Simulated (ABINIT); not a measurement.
# Zone-centre vibrations of BaS

BaS (space group Fm3̄m, No. 225), a = 6.285 Å. The modes were computed with LDA in ABINIT (a plane-wave cutoff of 585 eV and 6 × 6 × 6 k-points), at the computed lattice constants. Each line is drawn with a width of 4 cm⁻¹, chosen for the plot; the lines are those of transverse modes, and the longitudinal ones of polar modes lie higher.

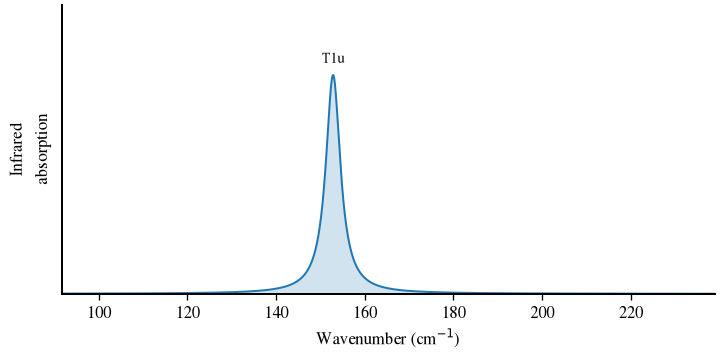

With two atoms in the primitive cell there are 3 optical modes. The two transverse ones lie at 152.9 cm⁻¹; the longitudinal one is lifted by its electric field. The vibrations raise the dielectric constant from 5.18 (electrons alone) to 14.22. By the Lyddane–Sachs–Teller relation the longitudinal partner of the single infrared mode then lies at 253 cm⁻¹.

Measured cost of this study's runs, whether or not they are used above (ABINIT, LDA, BaS, 2 atoms, k-mesh 6×6×6, cutoff 21.5 Ha), on shared hosts:

| run | hardware | wall time |
| --- | --- | --- |
| single point | 2 MPI ranks of Intel Xeon at 2.70GHz | 13 s |
| zone-centre linear response | 2 MPI ranks of Intel Xeon at 2.70GHz | 9.2 min |
| zone-centre analysis | 1 thread of Intel Xeon at 2.70GHz | 0.69 s |

Each time is that of one step. Some steps read the files of earlier runs, which need not all be listed here.
